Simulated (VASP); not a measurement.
**ZnCu2SnSe4: formation energy of Te on the Se site**

Aim: the formation energy and local structure of Te on the Se site in ZnCu2SnSe4. The start is a computed cell from the Materials Project.

Calculated with VASP 6.6.1; PBEsol, no spin polarisation; plane waves and PAW (Sn, Se, Zn, Cu), in the first sound run; inputs show where later runs differ.

## 1. The host crystal

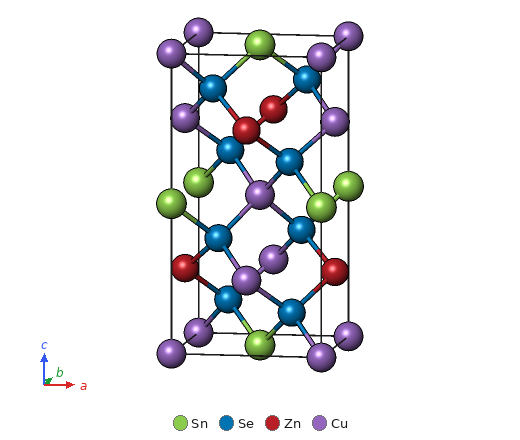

The cell as given, slightly off an axis (tin green, selenium blue, zinc red, copper purple). This picture shows the conventional cell, with its axes. Bonds to atoms that aren't drawn are left out. Some periodic images of atoms are drawn too.

## 2. The host at zero pressure

The later steps need the crystal at this functional's own lattice; a raised cutoff keeps the stress reliable while the cell changes.

Contents of INCAR:

```
SYSTEM = ZnCu2SnSe4
PREC = Accurate
ENCUT = 390
EDIFF = 1E-06
NELM = 120
ISMEAR = 0
SIGMA = 0.05
LREAL = .FALSE.
ALGO = Normal
GGA = PS
NBANDS = 39
LASPH = .TRUE.
LORBIT = 11
LWAVE = .FALSE.
LCHARG = .FALSE.
KPAR = 4
IBRION = 2
NSW = 40
ISIF = 3
EDIFFG = -0.02
POTIM = 0.4
```

Contents of POSCAR:

```
ZnCu2SnSe4
1.0
   -2.8856370000      2.8856370000      5.7398310000
    2.8856370000     -2.8856370000      5.7398310000
    2.8856370000      2.8856370000     -5.7398310000
Sn Se Zn Cu
1 4 1 2
Direct
    0.5000000000      0.5000000000      0.0000000000
    0.3634660000      0.8897130000      0.9932200000
    0.8964930000      0.3702460000      0.0067800000
    0.1102870000      0.1035070000      0.4737530000
    0.6297540000      0.6365340000      0.5262470000
    0.7500000000      0.2500000000      0.5000000000
    0.0000000000      0.0000000000      0.0000000000
    0.2500000000      0.7500000000      0.5000000000
```

Contents of KPOINTS:

```
Automatic mesh
0
Gamma
5 5 5
0 0 0
```

Potentials, in the order of the species: Sn, Se, Zn and Cu (PBE family, release 64).

Started as:

```
mpirun -np 4 vasp_std
```

Output:

```text
[banner, memory and clock lines left out]
running    4 mpi-ranks, on    1 nodes
 distrk:  each k-point on    1 cores,    4 groups
 distr:  one band on    1 cores,    1 groups

 POSCAR found type information on POSCAR SnSeZnCu
 POSCAR found :  4 types and       8 ions
|                                                                             |
|               ----> ADVICE to this user running VASP <----                  |
|                                                                             |
|     You enforced a specific xc type in the INCAR file but a different       |
|     [... a line on the potential file left out ...]
|     I HOPE YOU KNOW WHAT YOU ARE DOING!                                     |
|                                                                             |

 LDA part: xc-table for (Slater+PW92), standard interpolation
 POSCAR, INCAR and KPOINTS ok, starting setup
 FFT: planning ... GRIDC
 FFT: planning ... GRID_SOFT
 FFT: planning ... GRID
 WAVECAR not read
 entering main loop
       N       E                     dE             d eps       ncg     rms          rms(c)
DAV:   1     0.454714249431E+03    0.45471E+03   -0.21577E+04  1638   0.134E+03
DAV:   2     0.240443408027E+02   -0.43067E+03   -0.41312E+03  1680   0.338E+02
DAV:   3    -0.315787115049E+02   -0.55623E+02   -0.53825E+02  2212   0.138E+02
DAV:   4    -0.346795773206E+02   -0.31009E+01   -0.30588E+01  2175   0.328E+01
DAV:   5    -0.348037866151E+02   -0.12421E+00   -0.12409E+00  2216   0.620E+00    0.133E+01
DAV:   6    -0.354405878533E+02   -0.63680E+00   -0.42800E+01  2346   0.116E+02    0.108E+01
DAV:   7    -0.326865571484E+02    0.27540E+01   -0.10290E+01  2247   0.848E+01    0.489E+00
DAV:   8    -0.328096585966E+02   -0.12310E+00   -0.49771E+00  2629   0.346E+01    0.332E+00
DAV:   9    -0.327106241611E+02    0.99034E-01   -0.13631E+00  2312   0.216E+01    0.766E-01
DAV:  10    -0.327045881879E+02    0.60360E-02   -0.89927E-02  2366   0.726E+00    0.284E-01
DAV:  11    -0.327057204988E+02   -0.11323E-02   -0.16185E-02  2408   0.270E+00    0.276E-01
DAV:  12    -0.327052448847E+02    0.47561E-03   -0.64503E-03  2422   0.182E+00    0.618E-02
DAV:  13    -0.327052964628E+02   -0.51578E-04   -0.10170E-03  2415   0.291E-01    0.375E-02
DAV:  14    -0.327052736896E+02    0.22773E-04   -0.75260E-05  2588   0.153E-01    0.130E-02
DAV:  15    -0.327052787342E+02   -0.50445E-05   -0.56896E-05  2597   0.990E-02    0.767E-03
DAV:  16    -0.327052780295E+02    0.70468E-06   -0.96444E-06  2283   0.467E-02
   1 F= -.32705278E+02 E0= -.32705029E+02  d E =-.327053E+02
 curvature:   0.00 expect dE= 0.000E+00 dE for cont linesearch  0.000E+00
 trial: gam= 0.00000 g(F)=  0.277E-02 g(S)=  0.191E+00 ort = 0.000E+00 (trialstep = 0.100E+01)
 search vector abs. value=  0.194E+00
 bond charge predicted
       N       E                     dE             d eps       ncg     rms          rms(c)
DAV:   1    -0.352777460178E+02   -0.25725E+01   -0.35537E+01  1932   0.932E+01    0.142E+01
DAV:   2    -0.357858996766E+02   -0.50815E+00   -0.44469E+01  1969   0.131E+02    0.936E+00
DAV:   3    -0.328237139418E+02    0.29622E+01   -0.97565E+00  2226   0.913E+01    0.269E+00
DAV:   4    -0.328639359334E+02   -0.40222E-01   -0.37496E+00  2623   0.267E+01    0.255E+00
DAV:   5    -0.328133690947E+02    0.50567E-01   -0.85555E-01  2407   0.166E+01    0.768E-01
DAV:   6    -0.328046787899E+02    0.86903E-02   -0.68295E-02  2261   0.600E+00    0.434E-01
DAV:   7    -0.328035267434E+02    0.11520E-02   -0.98845E-03  2654   0.208E+00    0.110E-01
DAV:   8    -0.328036004235E+02   -0.73680E-04   -0.24101E-03  2438   0.120E+00    0.614E-02
DAV:   9    -0.328035992397E+02    0.11838E-05   -0.39979E-04  2543   0.570E-01    0.449E-02
DAV:  10    -0.328035704078E+02    0.28832E-04   -0.14311E-04  2604   0.235E-01    0.142E-02
DAV:  11    -0.328035698833E+02    0.52447E-06   -0.46206E-05  2415   0.115E-01    0.776E-03
DAV:  12    -0.328035696360E+02    0.24726E-06   -0.49931E-06  1827   0.272E-02
   2 F= -.32803570E+02 E0= -.32803314E+02  d E =-.982916E-01
[...]
3 F= -.32803605E+02 E0= -.32803350E+02  d E =-.983274E-01
[...]
4 F= -.32808003E+02 E0= -.32807736E+02  d E =-.439725E-02
 trial-energy change:   -0.004397  1 .order   -0.004406   -0.005359   -0.003453
 step:   2.7991(harm=  2.7991)  dis= 0.01779  next Energy=   -32.811141 (dE=-0.754E-02)
 bond charge predicted
       N       E                     dE             d eps       ncg     rms          rms(c)
DAV:   1    -0.328078257461E+02    0.17755E-03   -0.56060E-01  1646   0.325E+00    0.417E-01
DAV:   2    -0.328118848405E+02   -0.40591E-02   -0.63881E-02  2454   0.283E+00    0.196E-01
DAV:   3    -0.328112168563E+02    0.66798E-03   -0.92142E-03  2422   0.191E+00    0.115E-01
DAV:   4    -0.328111129341E+02    0.10392E-03   -0.54938E-04  2580   0.320E-01    0.716E-02
DAV:   5    -0.328110571770E+02    0.55757E-04   -0.16002E-04  2597   0.194E-01    0.247E-02
DAV:   6    -0.328110533453E+02    0.38318E-05   -0.43609E-05  2519   0.171E-01    0.111E-02
DAV:   7    -0.328110519570E+02    0.13882E-05   -0.10083E-05  1975   0.114E-01    0.591E-03
DAV:   8    -0.328110515537E+02    0.40331E-06   -0.16550E-06  1185   0.333E-02
   5 F= -.32811052E+02 E0= -.32810766E+02  d E =-.744611E-02
 curvature:  -1.45 expect dE=-0.954E-04 dE for cont linesearch -0.443E-06
 trial: gam= 0.01746 g(F)=  0.299E-04 g(S)=  0.360E-04 ort =-0.413E-04 (trialstep = 0.136E+01)
 search vector abs. value=  0.662E-04
 reached required accuracy - stopping structural energy minimisation
```

Wall time 1.7 min (4 MPI ranks of Intel Xeon 6975P-C (Granite Rapids), shared host); peak memory 1.7 GiB; 5.9 min of CPU time.

The logs omit lines about the potential files and the build; timing stands in the text.

Parts of OUTCAR (step 2):

```text
ion  position               nearest neighbor table
   1  0.500  0.500  0.000-   5 2.62   2 2.62   3 2.62   4 2.62
   2  0.363  0.890  0.993-   8 2.44   7 2.44   6 2.49   1 2.62
   3  0.896  0.370  0.007-   8 2.44   7 2.44   6 2.49   1 2.62
   4  0.110  0.104  0.474-   8 2.44   7 2.44   6 2.49   1 2.62
   5  0.630  0.637  0.526-   8 2.44   7 2.44   6 2.49   1 2.62
   6  0.750  0.250  0.500-   3 2.49   4 2.49   5 2.49   2 2.49
   7  0.000  0.000  0.000-   2 2.44   3 2.44   4 2.44   5 2.44
   8  0.250  0.750  0.500-   2 2.44   4 2.44   5 2.44   3 2.44

  LATTYP: Found a body centered tetragonal cell.
 ALAT       =     5.7712740000
 C/A-ratio  =     1.9891036191

 Subroutine GETGRP returns: Found  4 space group operations
 (whereof  4 operations were pure point group operations)

The static configuration has the point symmetry S_4 .

 Found     21 irreducible k-points:

   k-points           NKPTS =     21   k-points in BZ     NKDIM =     21   number of bands    NBANDS=     39

   dimension x,y,z NGX =    48 NGY =   48 NGZ =   48
   dimension x,y,z NGXF=    96 NGYF=   96 NGZF=   96

   ENCUT  =  390.0 eV  28.66 Ry    5.35 a.u.  11.34 11.34 11.34*2*pi/ulx,y,z

   NELECT =      62.0000    total number of electrons

 k-points in reciprocal lattice and weights: Automatic mesh
   0.00000000  0.00000000  0.00000000       0.008
   0.20000000 -0.00000000  0.00000000       0.064
   0.40000000  0.00000000 -0.00000000       0.064
   0.20000000  0.20000000  0.00000000       0.064
   0.40000000  0.20000000  0.00000000       0.064
  -0.40000000 -0.20000000 -0.40000000       0.064
  -0.40000000  0.20000000  0.00000000       0.064
   0.40000000 -0.20000000 -0.20000000       0.064
  -0.20000000  0.20000000  0.00000000       0.032
[...]
-0.40000000  0.40000000  0.40000000       0.032
  -0.40000000 -0.40000000  0.40000000       0.016

 average (electrostatic) potential at core
       1 -46.1918       2 -54.9238       3 -54.9238       4 -54.9238       5 -54.9238
       6 -35.6813       7 -66.8192       8 -66.8084

 E-fermi :   3.6113

 k-point     1 :       0.0000    0.0000    0.0000
  band No.  band energies     occupation
    ...
     28       1.9014      2.00000
     29       3.3469      2.00000
     30       3.5855      1.53509
     31       3.5855      1.53509
     32       3.6144      0.93039
     33       5.1747      0.00000
     34       5.8221      0.00000
     35       6.9570      0.00000
     36       6.9570      0.00000
     37       7.9512      0.00000
    ...

 k-point     2 :       0.2000   -0.0000    0.0000
  band No.  band energies     occupation
    ...
     27       1.8637      2.00000
     28       2.0322      2.00000
     29       2.5322      2.00000
     30       3.2090      2.00000
     31       3.4346      2.00000
     32       4.4379      0.00000
     33       5.7610      0.00000
     34       6.1618      0.00000
     35       6.6363      0.00000
     36       6.7479      0.00000
    ...

 k-point     3 :       0.4000    0.0000   -0.0000
  band No.  band energies     occupation
    ...
     27       1.9810      2.00000
     28       2.1978      2.00000
     29       2.3346      2.00000
     30       2.5391      2.00000
     31       3.0685      2.00000
     32       4.8865      0.00000
     33       6.2696      0.00000
     34       6.3756      0.00000
     35       7.0741      0.00000
     36       7.3301      0.00000
    ...

  Total       -0.0267362     -0.0267362      0.0777038      0.0000000     -0.0000000      0.0000000
  in kB       -0.2362919     -0.2362919      0.6867375      0.0000002     -0.0000000      0.0000000
  external PRESSURE =       0.0713846 kB  Pullay stress =       0.0000000 kB

  energy-cutoff  :      390.00
  volume of cell :      181.28
      direct lattice vectors                 reciprocal lattice vectors
    -2.833055526  2.833055528  5.646659703     0.000000000  0.176487893  0.088547925
     2.833055526 -2.833055528  5.646659703     0.176487893 -0.000000000  0.088547925
     2.833055528  2.833055526 -5.646659703     0.176487893  0.176487893  0.000000000

 POSITION                                       TOTAL-FORCE (eV/Angst)
 -----------------------------------------------------------------------------------
      0.00000      0.00000      5.64666         0.000000     -0.000000     -0.000000
      4.31017      1.30040      1.47743         0.000645     -0.003295     -0.013512
     -1.47712      1.53266      7.12409        -0.000645      0.003295     -0.013512
      1.30040      1.35594     -1.47743        -0.003295     -0.000645      0.013512
      1.53266      1.47712      4.16922         0.003295      0.000645      0.013512
      0.00000      2.83306      2.82333         0.000000     -0.000000     -0.000000
      0.00000      0.00000     -0.00000         0.000000     -0.000000     -0.000000
      2.83306     -0.00000      2.82333         0.000000     -0.000000     -0.000000
 -----------------------------------------------------------------------------------
    total drift:                               -0.000001     -0.000000      0.000007

  FREE ENERGIE OF THE ION-ELECTRON SYSTEM (eV)
  ---------------------------------------------------
  free  energy   TOTEN  =       -32.8110515537 eV

  energy  without entropy=      -32.8104805023  energy(sigma->0) =      -32.81076603

 reached required accuracy - stopping structural energy minimisation

 total charge
# of ion       s       p       d       tot
------------------------------------------
    1        1.379   1.539   0.233   3.151
    2        1.453   2.357   0.049   3.859
    3        1.453   2.357   0.049   3.859
    4        1.453   2.357   0.049   3.859
    5        1.453   2.357   0.049   3.859
    6        0.553   0.457   9.780  10.790
    7        0.388   0.365   9.252  10.005
    8        0.389   0.372   9.253  10.014
--------------------------------------------------
tot          8.522  12.160  28.717  49.398

[... 3 further parts left out ...]
```

This run has no spin polarisation, although Cu can carry a moment. The gap is read on the k-mesh alone, so it is an upper bound where the band edges lie off the mesh. The gap is under twice the smearing width, so the edge states are partly filled and the run can't tell a small gap from a semimetal. The PAW data sets were made with PBE, which is usual practice but a small mismatch for other functionals. The data set Sn keeps the semicore shell frozen, which is cheaper and a little less accurate. The run keeps the 4 symmetry operations of its start, so it cannot find a distortion of lower symmetry.

The steps of the relaxation:

```tsv
step	energy less that of the first step (eV)	largest force (eV/Å)	pressure (GPa)	volume (Å³)
1	0.0000	0.1340	-3.05	191.18
2	-0.0983	0.1867	0.15	181.30
3	-0.0983	0.1849	0.08	181.53
4	-0.1027	0.1181	0.01	181.44
5	-0.1058	0.0139	0.01	181.29
```

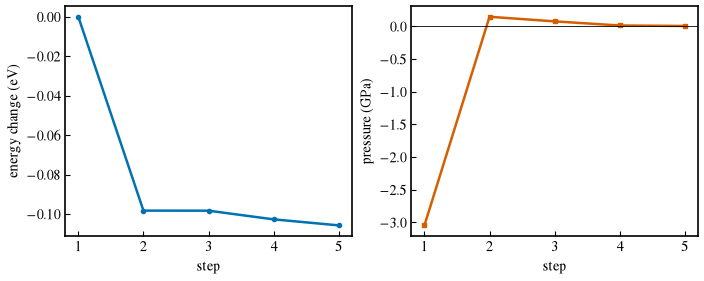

Energy and pressure along the relaxation.

```tsv
conventional cell, symmetrised	before	after	change
a (Å)	5.771	5.666	-1.8 %
b (Å)	5.771	5.666	-1.8 %
c (Å)	11.480	11.293	-1.6 %
volume (Å³/atom)	23.90	22.66	-5.2 %
```

The atoms that moved most (Å, as changes of fractional coordinates times the final cell):

```tsv
atom	dx	dy	dz	length
Se3	-0.005	0.023	0.010	0.025
Se2	0.005	-0.023	0.010	0.025
Se4	-0.023	-0.005	-0.010	0.025
Se5	0.023	0.005	-0.010	0.025
```

Final coordinates:

```xyz
8
Lattice="-2.8331 2.8331 5.6467 2.8331 -2.8331 5.6467 2.8331 2.8331 -5.6467" Properties=species:S:1:pos:R:3 pbc="T T T"
Sn    0.0000    0.0000    5.6467
Se    4.3102    1.3004    1.4774
Se   -1.4771    1.5327    7.1241
Se    1.3004    1.3559   -1.4774
Se    1.5327    1.4771    4.1692
Zn    0.0000    2.8331    2.8233
Cu    0.0000    0.0000    0.0000
Cu    2.8331    0.0000    2.8233
```

Numbers from this step:

| Quantity | Value |
| --- | --- |
| electronic cycles | 49 |
| electrons | 62 |
| free energy (TOTEN) | -32.81 eV |
| energy at zero smearing | -32.81 eV |
| Fermi energy | 3.611 eV |
| metallic | no |
| gap on the k-mesh | 0.02890 eV |
| least direct gap on the k-mesh | 0.02890 eV |

The run ended after 5 ionic steps, 0.106 eV below its first step, once forces and stress met EDIFFG = -0.02.

(Part 1 of 5 ends here.)

[Lines on the potential files, build, host, timing and source positions are cut from VASP's logs without a mark.]

[Logs are printed without paths, hosts, clocks, repeated set-up lines and the standing remarks that a program may print on its own settings, such as how far it seeks lower states.]

[Hosts, paths, dates, database ids (printed as entryN), source tags and the programs' standing remarks are cut or masked in the printed files.]

[Runs that stopped without an error message from VASP are left out.]

[In band tables of VASP the shares of atoms and orbitals are scaled to a sum of 1 inside the atoms' spheres.]
